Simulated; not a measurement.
# The band structure of ZrSe₂

ZrSe₂ (space group P3̄m1, No. 164), with a = 3.766 Å and c = 6.192 Å. The plot shows bands taken from an r²SCAN calculation with spin–orbit coupling by the program (a plane-wave cutoff of 500 eV and 12 × 12 × 6 k-points). Dots are the computed points. Zero is the top of the valence band.

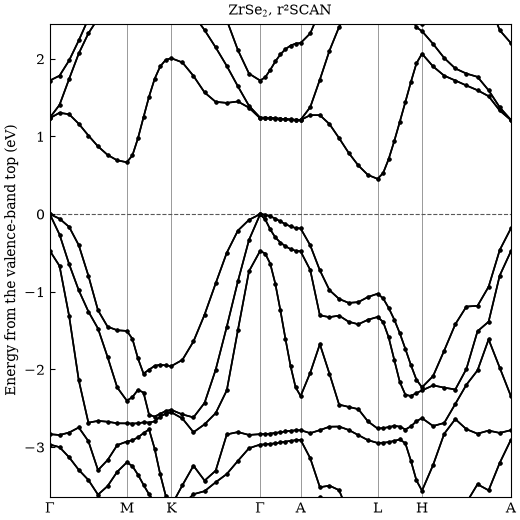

Along this path the valence-band top lies at Γ and the conduction-band bottom at L. The gap between them is 0.45 eV and indirect; the smallest vertical gap is 1.24 eV, at Γ.

| point | highest filled (eV) | lowest empty (eV) | difference (eV) |
| --- | --- | --- | --- |
| Γ | 0.00 | 1.24 | 1.24 |
| M | −1.50 | 0.67 | 2.17 |
| K | −1.96 | 2.01 | 3.96 |
| A | −0.18 | 1.21 | 1.40 |
| L | −1.02 | 0.45 | 1.48 |
| H | −2.23 | 2.06 | 4.29 |

Measured cost of the runs behind these results (r2SCAN, spin-orbit, ZrSe2, 3 atoms, k-mesh 12×12×6, cutoff 500 eV), all on 4 threads of Arm Neoverse V1, shared host:

| run | dense mesh | wall time |
| --- | --- | --- |
| SCF | – | 47 s |
| SCF, dense-mesh levels and bands, from a saved state | 18×18×8 | 2.6 min |
